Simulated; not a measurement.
Two G0W0 runs on KMgH3 (Pm-3m).

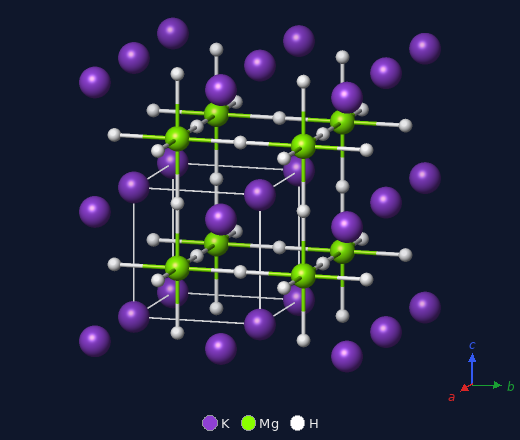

The structure (potassium purple, magnesium green, hydrogen white). 2×2×2 cells are drawn. Some periodic images of atoms are drawn too.

```xyz
5
Lattice="4.0250 0.0000 0.0000 0.0000 4.0250 0.0000 0.0000 0.0000 4.0250" Properties=species:S:1:pos:R:3 pbc="T T T"
K     0.0000    0.0000    0.0000
Mg    2.0125    2.0125    2.0125
H     0.0000    2.0125    2.0125
H     2.0125    0.0000    2.0125
H     2.0125    2.0125    0.0000
```

The cell and positions come from the Crystallography Open Database and are kept as given unless a step says otherwise. PAW set soft_2, made with PBE.

The first (start LDA, 4×4×4 mesh, 194 empty bands, screening to 120 eV; 1 × NVIDIA H100 80GB HBM3 (shared by 6 runs) with 3 threads of AMD EPYC 7R13 (Zen 3), shared host) gave, on its mesh: starting gap 2.06 eV, G0W0 gap 4.29 eV, RPA ε∞ (mean) 3.57, 6.9 s.

The second gave: starting gap 2.06 eV, G0W0 gap 4.32 eV, RPA ε∞ (mean) 3.57, 12 s.

Question: What was changed in the input? Choose among start, files, mesh, bands and cutoff, frequency model or another key.

Changed: frequency model from contour deformation to plasmon pole. The starting gap stayed, which rules out the functional and points to the GW step. Other changes could give like numbers; this is the one that was made.

Limits: not at the basis limit; coarse k mesh.

[Paths, hosts, dates, memory and timing lines, banners, echoed tables and standing remarks are left out of the program output.]

[Logs are printed without paths, hosts, clocks, repeated set-up lines and the standing remarks that a program may print on its own settings, such as how far it seeks lower states.]

[Runs of the session that timed out or met a known fault of the program may be left out.]

[Cells called generated may have been cut or substituted from an entry of the Crystallography Open Database or the Materials Project.]

[Hosts, paths, dates, database ids (printed as entryN), source tags and the programs' standing remarks are cut or masked in the printed files.]
